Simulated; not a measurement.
# Run report: SO$_{2}$F$_{2}$, single-point calculation

System: SO$_{2}$F$_{2}$, SMILES O=S(=O)(F)F.
Method: RKS wB97M-V/def2-QZVPP.

The geometry comes from this level: PBE0-D4/def2-TZVP.

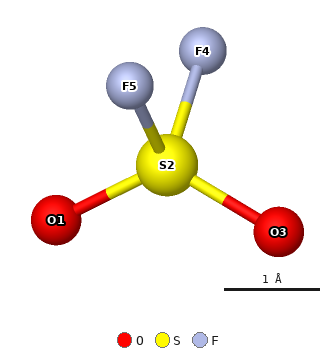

The structure as given in the input (ball-and-stick view, seen at a tilt; atoms are numbered from 1 in the order of the input). Bond lengths as drawn: F–S 1.54 Å and O–S 1.40 Å.

## The input
```yaml
crystal:
  periodic: [false, false, false]
  atoms:
    - {symbol: O, position_ang: [-0.388173, -0.151073, 1.421719]}
    - {symbol: S, position_ang: [0.070873, -0.096864, 0.095874]}
    - {symbol: O, position_ang: [1.129589, -0.862245, -0.418749]}
    - {symbol: F, position_ang: [-1.140880, -0.267578, -0.837449]}
    - {symbol: F, position_ang: [0.328593, 1.377759, -0.261405]}
basis:
  gaussian: {orbitals: "def2-QZVPP.json"}
hamiltonian: {xc: {name: wB97M-V}}
output: {orbitals: {seedname: orbitals}}
```

## What the program printed
```
Functional definition: wB97M-V
  name "wB97M-V"
  cite "Mardirossian & Head-Gordon, J. Chem. Phys. 144, 214110 (2016) doi:10.1063/1.4952647"
  cite "Becke, J. Chem. Phys. 107, 8554 (1997) doi:10.1063/1.475007"
  cite "Vydrov & Van Voorhis, J. Chem. Phys. 133, 244103 (2010) doi:10.1063/1.3521275"
  # Of w^i u^j: cxij and so on, Table III.
  parameter omega = 0.3/bohr
  parameter cx = 0.15
  parameter cx01 = 1.007
  parameter cx10 = 0.259
  parameter css00 = 0.443
  parameter css04 = -1.437
  parameter css10 = -4.535
  parameter css20 = -3.390
  parameter css43 = 4.278
  parameter cos00 = 1.000
  parameter cos10 = 1.358
  parameter cos20 = 2.924
  parameter cos21 = -8.812
  parameter cos60 = -1.390
  parameter cos61 = 9.142
  parameter b = 6.0
  parameter c = 0.01
  gx(w, u) = 1 - cx + cx01*u + cx10*w
  gss(w, u) = css00 + css04*u^4 + css10*w + css20*w^2 + css43*w^4*u^3
  gos(w, u) = cos00 + cos10*w + (cos20 + cos21*u)*w^2 + (cos60 + cos61*u)*w^6
  exchange = spin_sum(e_x_unif_sr(omega)*gx(b97_w, b97_u_x)) + cx*exact_x_sr(omega) + exact_x_lr(omega)
  correlation = spin_sum(e_c_pw_mod_same_spin*gss(b97_w, b97_u_same))
      + integral(e_c_pw_mod_opposite_spin*gos(b97_w_opposite, b97_u_opposite)) + vv10(b, c)
1074 factors; their error is unknown
183 factors; integrals over basis functions are off by at most 5.2e-6 eV
mean field evaluation 1: about -20356.9052 eV, gradient 7.6e1 eV
mean field evaluation 2: about -20351.6393 eV, gradient 1.0e2 eV
mean field evaluation 4: about -20365.6145 eV, gradient 3.3e0 eV
mean field evaluation 8: about -20365.6324 eV, gradient 2.7e-2 eV
mean field evaluation 16: about -20365.6324 eV, gradient 2.8e-5 eV
mean field -20365.63243650 eV, -748.4231877200 hartree, gradient 2.8e-5 eV, S^2 0.000000; 0 other end points of the search recorded, 0 dependent functions left out
reference -20365.63246924 eV, -748.4231889229 hartree; 25, 25 occupied and 273, 273 virtual orbitals, 1074 factors
Total energy: -20365.63246924 eV, -748.4231889229 hartree
```

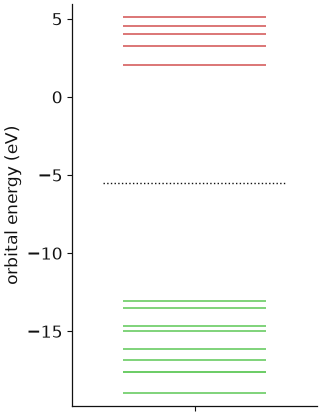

Orbital energies near the frontier; the dotted line parts filled from empty levels, and levels within 0.02 eV of each other stand side by side. Highest filled −13.05 eV, lowest empty 2.04 eV, 15.09 eV apart.

## Summary

- outcome: converged
- total energy: −20365.6325 eV
- SCF solution under orbital rotations: stable
- HOMO: −13.05 eV
- LUMO: 2.04 eV
- hardware: 2 CPU threads, shared host
- wall time: 8.5 s (CPU time 16 s)
- peak memory: 0.96 GiB
